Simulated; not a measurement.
# Pd: vibrational heat capacity

Palladium (Pd) in the cubic space group Fm3̄m; a = 3.890 Å. The phonons behind the curve were computed with PBE+D3(BJ) from force constants that density-functional perturbation theory gave on 4 × 4 × 4 wavevectors, at the computed lattice constants.

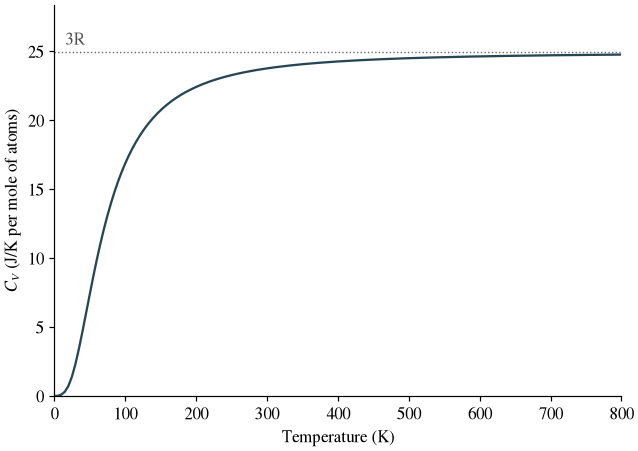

At 300 K the heat capacity is 23.8 J/K per mole of atoms, 95 % of the classical 3R = 24.9. Half of 3R is reached at 72 K and 90 % at 201 K. The highest phonon frequency is 239 cm⁻¹, which corresponds to 344 K: far below that temperature the stiffest modes are hardly excited. The calculation is harmonic and at constant volume, so a measured heat capacity at constant pressure lies somewhat higher at high temperature.

Measured cost: 3.8 min on 4 threads of Intel Xeon 6975P-C (Granite Rapids), shared host (DFPT phonons, PBE+D3(BJ), Pd, 1 atom, k-mesh 24×24×24, cutoff 420 eV, q-mesh 4×4×4).
